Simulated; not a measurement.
# CrBr2: which magnetic order is lowest, part 2 of 2

A self-consistent run ends on one state, which hangs on the start. Several orders of CrBr2 are therefore started and their energies compared.

Plane-wave spin-polarised DFT; first run at PBE with U = 3.5 eV on Cr d; each input names its own settings.

So far, largest site moment (μB): step 2 (start 1: ferro +) 3.59; step 3 (run 2 (antiferro q=(1/2,1/2,0) +−)) 3.59.

In doubt: couplings from runs with rigid moments are approximate, which bears on exchange couplings and what follows from them.

## (4) Order 3, typed as antiferro q=(0,1/2,0) +−

Level of this step: PBE with U = 3.5 eV on Cr d; plane-wave spin-polarised DFT, collinear, default PAW files, self-consistent single point.

The density is converged from the given moments; the state reached depends on that start.

The shells start from the occupation matrices of the lowest run so far, in the hope that the orders share one orbital state.

This order needs a doubled cell of 6 atoms.

This run holds the same structure in another cell (a 8.337 → 4.168 Å, b 7.489 → 8.337 Å, α 96.4 → 95.8°, γ 26.1 → 52.1°).

File input.yaml:

```yaml
crystal:
  lattice:
    - [3.744669, -1.831055, 0.0]
    - [7.489338, 3.66211, 0.0]
    - [-0.726847, 0.0, 6.465946]
  atoms:
    - { symbol: Cr, position: [0.0, 0.0, 0.0], spin: 3.0 }
    - { symbol: Cr, position: [0.0, 0.5, 0.0], spin: -3.0 }
    - { symbol: Br, position: [0.645774, 0.322887, 0.233228] }
    - { symbol: Br, position: [0.645774, 0.822887, 0.233228] }
    - { symbol: Br, position: [0.354226, 0.177113, 0.766772] }
    - { symbol: Br, position: [0.354226, 0.677113, 0.766772] }
magnetization:
  spin_polarized: true
kpoints:
  mp_grid: { grid: [10, 5, 6] }
hamiltonian:
  xc: pbe
  hubbard:
    occupation_matrices:
      a0_more:
        matrix:
          - [0.9934, 0.001, 0.0, -0.0001, 0.0]
          - [0.001, 0.9867, 0.0, -0.0051, 0.0]
          - [0.0, 0.0, 0.5212, 0.0, 0.2898]
          - [-0.0001, -0.0051, 0.0, 0.9902, 0.0]
          - [0.0, 0.0, 0.2898, 0.0, 0.817]
      a0_less:
        matrix:
          - [0.0325, -0.0051, 0.0, 0.0039, 0.0]
          - [-0.0051, 0.0452, 0.0, 0.0108, 0.0]
          - [0.0, 0.0, 0.1345, 0.0, -0.0644]
          - [0.0039, 0.0108, 0.0, 0.0462, 0.0]
          - [0.0, 0.0, -0.0644, 0.0, 0.07]
    sites:
      - { site: 0, l: d, u_eff: 3.5, starting_ns: [{ spin: up, occupation_matrix: a0_more }, { spin: down, occupation_matrix: a0_less }] }
      - { site: 1, l: d, u_eff: 3.5, starting_ns: [{ spin: up, occupation_matrix: a0_less }, { spin: down, occupation_matrix: a0_more }] }
scf:
  occupations: { method: fermi_dirac, width: 0.05 }
  lower_state_search: "off"
checkpoint:
  write: ground.run
  compress: false
  write_wavefunctions: false
  write_every: 100000
```

Run with:

```
dft run input.yaml --threads 2 --pin off --max-ram 5120MiB --backend cpu --events-out ev --progress --plain --runs-dir out
```

Numbers of over 12 decimals in the logs are rounded to 6 here.

Log:

```text
[...]
Crystal: 6 atoms, lattice volume = 177.340 Å³
Basis set: ecut = 420 eV, 3447 PW (Γ)
Bands: 38, of which v1, the nominal top of the filled ones, is band 28 counted from 1 (27 counted from 0)
Symmetry: 2 space group operations
[...]
k-points: 152 of 300
[...]
Starting moments: Σ|m| = 6 μB on 2 of 6 sites
[...]
Free energy (F): -17889.954907 eV
[...]
Internal energy: -17889.954907 eV  (E = F + TS)
E sigma→0 (E₀):  -17889.954907 eV
Fermi energy:    4.342259 eV
[...]
--- Specified on-site occupations, and those of the state reported ---
  electrons in the specified blocks: 9.2738 specified, 9.2786 found
[...]
Occupation matrices written to <dir>
[key lines of the parts left out:]
SCF converged after 14 iterations
Magnetization: 0.0000 μB (28.0000 up, 28.0000 down)
```

The job ended after 1.8 min (2 threads of Arm Neoverse N1, shared host; peak memory 1.6 GiB; 3.2 min of CPU time).

Site moment by atom:

| atom | site moment (μB) |
| --- | --- |
| Cr1 | 3.58 |
| Cr2 | -3.58 |
| Br3 | -0.01 |
| Br4 | 0.01 |
| Br5 | 0.01 |
| Br6 | -0.01 |

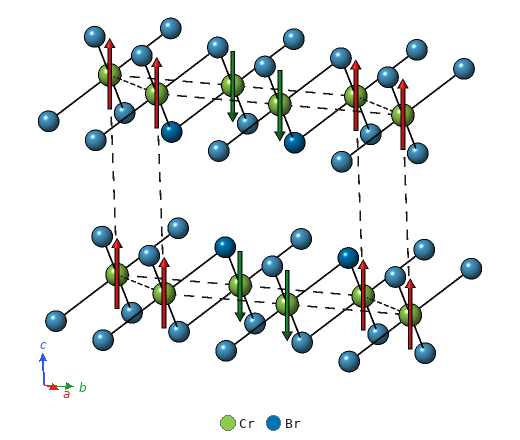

Site moment as arrows, the longest 3.58 μB. Up and down stand for the sign. Arrows give size and sign along the axis of quantisation, drawn up and down the page. The two directions have two colours. Some periodic images of atoms are drawn too.

The run ends antiferromagnetic, with moments up to 3.58 μB, 0.646 meV an atom below the first run in free energy.

## (5) Start 4: ferro +

The same order again, its shells started from the orbital state of the lowest run.

File input.yaml:

```yaml
crystal:
  lattice:
    - [3.744669, -1.831055, 0.0]
    - [3.744669, 1.831055, 0.0]
    - [-0.726847, 0.0, 6.465946]
  atoms:
    - { symbol: Cr, position: [0.0, 0.0, 0.0], spin: 3.0 }
    - { symbol: Br, position: [0.645774, 0.645774, 0.233228] }
    - { symbol: Br, position: [0.354226, 0.354226, 0.766772] }
magnetization:
  spin_polarized: true
kpoints:
  mp_grid: { grid: [10, 10, 6] }
hamiltonian:
  xc: pbe
  hubbard:
    occupation_matrices:
      a0_more:
        matrix:
          - [0.9934, 0.001, 0.0, -0.0001, 0.0]
          - [0.001, 0.9867, 0.0, -0.0051, 0.0]
          - [0.0, 0.0, 0.5212, 0.0, 0.2898]
          - [-0.0001, -0.0051, 0.0, 0.9902, 0.0]
          - [0.0, 0.0, 0.2898, 0.0, 0.817]
      a0_less:
        matrix:
          - [0.0325, -0.0051, 0.0, 0.0039, 0.0]
          - [-0.0051, 0.0452, 0.0, 0.0108, 0.0]
          - [0.0, 0.0, 0.1345, 0.0, -0.0644]
          - [0.0039, 0.0108, 0.0, 0.0462, 0.0]
          - [0.0, 0.0, -0.0644, 0.0, 0.07]
    sites:
      - { site: 0, l: d, u_eff: 3.5, starting_ns: [{ spin: up, occupation_matrix: a0_more }, { spin: down, occupation_matrix: a0_less }] }
scf:
  occupations: { method: fermi_dirac, width: 0.05 }
  lower_state_search: "off"
checkpoint:
  write: ground.run
  compress: false
  write_wavefunctions: false
  write_every: 100000
```

Log:

```text
[...]
Crystal: 3 atoms, lattice volume = 88.670 Å³
Basis set: ecut = 420 eV, 1723 PW (Γ)
Bands: 20, of which v1, the nominal top of the filled ones, is band 14 counted from 1 (13 counted from 0)
Symmetry: 4 space group operations
[...]
k-points: 172 of 600
[...]
Starting moments: Σ|m| = 3 μB on 1 of 3 sites
[...]
Per-site moments (μB) at R_I (Å): [(3.590368, 1.049847), (-0.050445, 1.049847), (-0.050445, 1.049847)]
Free energy (F): -8944.975516 eV
[...]
Internal energy: -8944.975516 eV  (E = F + TS)
E sigma→0 (E₀):  -8944.975516 eV
Fermi energy:    4.436448 eV
[...]
--- Specified on-site occupations, and those of the state reported ---
  electrons in the specified blocks: 4.6369 specified, 4.6354 found
[...]
Occupation matrices written to <dir>
[key lines of the parts left out:]
SCF converged after 11 iterations
Magnetization: 4.0000 μB (16.0000 up, 12.0000 down)
```

Wall time 33 s (2 threads); peak memory 0.75 GiB.

The run ends ferromagnetic, with moments up to 3.59 μB.

It ends on the same state as the earlier run of this order.

## (6) The states side by side

Lowest of the starts tried; no proof of the ground state. Ranking, by row:

| typed order | final state | order kept | energy over the lowest (meV an atom) | energy (meV a magnetic atom) | largest moment (μB) | net moment (μB a cell) | atoms |
| --- | --- | --- | --- | --- | --- | --- | --- |
| antiferro q=(1/2,1/2,0) +- | antiferromagnetic | yes | 0 | 0 | 3.585 | 0 | 6 |
| antiferro q=(0,1/2,0) +- | antiferromagnetic | yes | 1.21 | 3.63 | 3.577 | 0 | 6 |
| ferro + | ferromagnetic | yes | 1.856 | 5.567 | 3.59 | 4 | 3 |

## (7) Against a Heisenberg model

Couplings from a run on the lowest state (rigid moments), the nearest shells, then any above a tenth of the largest J:

| pair | distance (Å) | mean J (meV) | range within the shell (meV) |
| --- | --- | --- | --- |
| Cr–Cr | 3.66 | -0.162 | 0 |
| Cr–Cr | 4.17 | -0.672 | 0 |
| Cr–Cr | 6.51 | 1.7e-4 | 0 |
| Cr–Cr | 6.65 | -0.00242 | 0 |
| Cr–Cr | 7.32 | -0.324 | 0 |
| Cr–Cr | 7.37 | 0.0153 | 0 |
| Cr–Cr | 7.47 | 0.00776 | 0 |
| Cr–Cr | 7.49 | -0.00763 | 0 |

With E = −Σ J e·e over ordered pairs, summed pair by pair out to 11.61 Å, the orders cost (meV a magnetic atom):

| typed order | self-consistent | from the couplings |
| --- | --- | --- |
| antiferro q=(1/2,1/2,0) +- | 0.0 | 0.0 |
| antiferro q=(0,1/2,0) +- | 3.6 | 2.0 |
| ferro + | 5.6 | 5.4 |

## (8) What came out

```yaml
lowest_state_found: antiferromagnetic (typed antiferro q=(1/2,1/2,0) +−)
largest_site_moment_in_that_state: 3.59 μB
net_moment_a_cell_in_that_state: 0 μB
next_state: antiferromagnetic, 3.63 meV a magnetic atom higher
```

What this shows: Of the runs that finished, the antiferromagnetic state from the start «antiferro q=(1/2,1/2,0) +−» lies lowest, with moments up to 3.59 μB, 3.6 meV a magnetic atom below the next, another antiferromagnetic state. The moments on Cr change by no more than 1 % between the orders, so they keep their size. A coupling run on the lowest state with moments reads a negative rotation (-1.7 meV a cell at q = (0.20, 0.00, -0.50) of its cell, a point of a coarse mesh), so another order, collinear or not, may lie lower; for orders in the ranking the self-consistent energies outweigh this reading. The couplings rank the orders as the self-consistent runs do; the largest miss is 1.60 meV, on an order at 3.63 meV.

To bear in mind: Only 3 distinct end states were reached, which is no proof of the ground state: further patterns and wavevectors are not in the ranking. The cell is a computed entry of a database, at its computed volume; whether it is the phase that this substance takes at low temperature was not checked, so the results belong to this structure alone. The program's own search for lower states was off in the run that this rests on.

[Logs and program files are shortened in this print: banners, set-up blocks, solver, clock and traceback lines can be left out without a mark of their own.]

[Logs are printed without paths, hosts, clocks, repeated set-up lines and the standing remarks that a program may print on its own settings, such as how far it seeks lower states.]

[Hosts, paths, dates, database ids (printed as entryN), source tags and the programs' standing remarks are cut or masked in the printed files.]

[Where a cell is said to come from a database of computed structures, the database is the Materials Project.]
